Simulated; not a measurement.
# LiF: Seebeck coefficient, conductivity and power factor with electrons

Griceite (LiF) (space group Fm3̄m, No. 225); a = 4.028 Å, at 300 K. The bands were computed in Quantum ESPRESSO with PBEsol on 24 × 24 × 24 k-points. Transport follows from them with one relaxation time τ for all states and with bands that stay as they are when carriers are added.

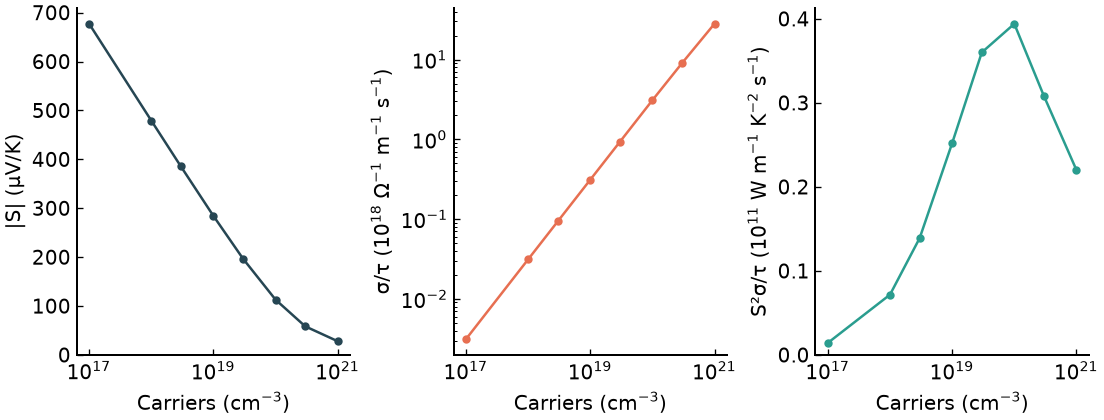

More electrons conduct better but lower |S|; S²σ weighs the two. Of the dopings shown, 10²⁰ cm⁻³ gives the largest S²σ/τ, 3.94 × 10¹⁰ W m⁻¹ K⁻² s⁻¹, with |S| = 113 µV/K. To turn this into a power factor one needs τ, which these bands don't give: with τ = 10 fs it would be 3.9 µW cm⁻¹ K⁻². A crystal with so wide a gap can hardly be doped like this; the curves show what its bands alone would give.

Measured cost of this study's runs, whether or not they are used above (Quantum ESPRESSO's pw.x, PBEsol, LiF, 2 atoms, cutoff 84 Ry), all on 8 MPI ranks of Arm Neoverse V2, shared host:

| run | k-mesh | dense mesh | runs | wall time |
| --- | --- | --- | --- | --- |
| SCF | 10×10×10 | – | 1 | 1.4 s |
| states at fixed density | 24×24×24 | 24×24×24 | 1 | 4.6 s |
| bands at fixed density | – | – | 3 | 0.92 to 1.6 s each |

Each time is that of one step. Some steps read the files of earlier runs, which need not all be listed here.

[This study's Quantum ESPRESSO runs used version 7.5.]
